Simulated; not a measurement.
## YTl (Pm-3m): vibrational entropy S against temperature, fitted and tested on a withheld row

System: YTl (Pm-3m), 1 Y and 1 Tl in the cell. Cell as run: a = 3.735, b = 3.735, c = 3.735 Å, angles 90.0, 90.0, 90.0°, 2 atoms. From the study “YTl (Pm-3m): from the cell to its phonons”.

Method: DFT PBEsol, scalar-relativistic, plane waves, PAW; PAW set soft_1. Settings shared by all rows: cutoff 420 eV, 12×12×12 k-mesh, 4×4×4 q-mesh, Methfessel-Paxton occupations, smearing width 0.2 eV, PAW set soft 1. Spin-orbit coupling is left out, which can matter for the heavy elements here. These are harmonic frequencies at zero temperature: anharmonic shifts, linewidths and thermal expansion are left out.

Harmonic thermodynamic functions per atom, from the density of states. Interpolated from a 4×4×4 q mesh.

Computed values, one withheld:

```
temperature (K)  vibrational entropy S (J/mol-atom/K)
              0                                  0.00
             50                                 10.62
            100                                 23.39
            200                                 39.24
            300                                 49.06
            400                                     ?
            500                                 61.65
            600                                 66.17
            700                                 70.00
            800                                 73.32
            900                                 76.25
           1000                                 78.88
```

Q: Choose a law, fit it, and give the withheld vibrational entropy S (temperature = 400 K).

**Law.** At high temperature the harmonic entropy is S = 3R [ln(T/θ₀) + 1] + b/T², with kθ₀ the geometric mean of ħω, so S − 3R ln T is a straight line in 1/T² (3R = 24.943 J/(mol K), T in K). Only rows from 300 K up are used. In symbols, S − 3R ln T = c0 + c1 (10⁴/T²), with vibrational entropy S in J/mol-atom/K.

**Fit.** Least squares on 7 rows: the means are 0.0338953 for 10⁴/T² and -93.3768 for S − 3R ln T; the sums about the means are Sxx = 0.00758787 and Sxy = 0.0161847. So c1 = Sxy/Sxx = 2.133 and c0 = -93.3768 − c1 × 0.0338953 = -93.4491.

```
temperature (K)    10⁴/T²  S − 3R ln T  computed     fit  computed − fit
            300   0.11111     -93.2117     49.06  49.060           0.000
            500      0.04     -93.3635     61.65  61.650           0.000
            600  0.027778     -93.3912     66.17  66.171          -0.001
            700  0.020408     -93.4062     70.00  70.001          -0.001
            800  0.015625     -93.4169     73.32  73.321          -0.001
            900  0.012346     -93.4249     76.25  76.252          -0.002
           1000      0.01     -93.4229     78.88  78.875           0.005
```

The intercept is 3R (1 − ln θ₀), so θ₀ = exp(1 − c0/3R) = 115 K, or 80.1 cm⁻¹.

**Prediction.** At temperature = 400 K, 10⁴/T² = 0.0625, the fit gives S − 3R ln T = -93.3158, so the law predicts 56.132 J/mol-atom/K. The computed value is 56.13 J/mol-atom/K, within one unit of its last digit of the prediction. The row lies between fitted rows, so this is an interpolation.

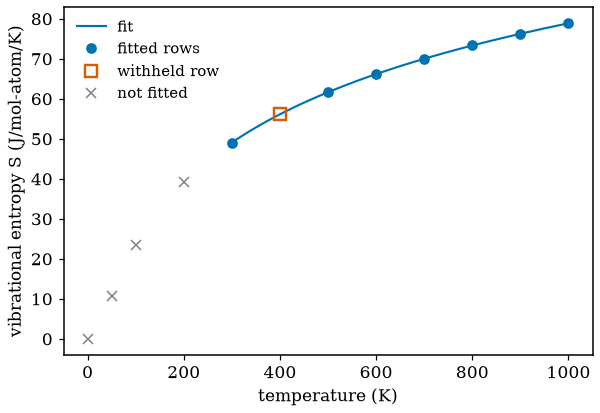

The rows, the fitted law and the withheld row.

Measured cost: 5.1 min on 4 threads of Arm Neoverse V2, shared host (DFPT phonons, PBEsol, YTl, 2 atoms, k-mesh 12×12×12, cutoff 420 eV, q-mesh 4×4×4).

[Logs are printed without paths, hosts, clocks, repeated set-up lines and the standing remarks that a program may print on its own settings, such as how far it seeks lower states.]

[Hosts, paths, dates, database ids (printed as entryN), source tags and the programs' standing remarks are cut or masked in the printed files.]
